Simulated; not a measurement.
# Dielectric function of AgI

AgI (space group F4̄3m, No. 216); a = 6.473 Å. The program computed the response with PBE, for independent particles, on a mesh of 6 × 6 × 6 k-points, with Gaussian lines of 0.47 eV full width.

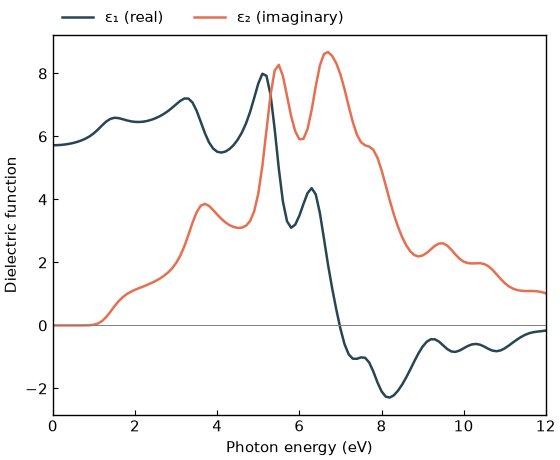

With the ions held still, the dielectric constant at zero frequency is 5.72; its root, 2.39, is the refractive index between the lattice vibrations and the gap. ε₂ is largest at 6.7 eV (8.68) and almost as large at 5.5 eV, with a further clear peak at 3.7 eV. ε₁ turns negative at 7.0 eV. The smallest vertical gap on the mesh is 1.34 eV.

Small bumps, above all near the onset, can be left over from the k-mesh. The attraction between electron and hole is left out; it would move strength to lower energies. Local fields are left out too. Two errors of the gap work against each other: PBE as a rule makes it too small, and leaving out spin–orbit coupling, which is sizeable for I, as a rule makes it too large.

Measured cost: 2.8 s on 16 threads of Arm Neoverse V2, shared host (SCF and optical response, PBE, AgI, 2 atoms, k-mesh 6×6×6, cutoff 420 eV, dense mesh 6×6×6).
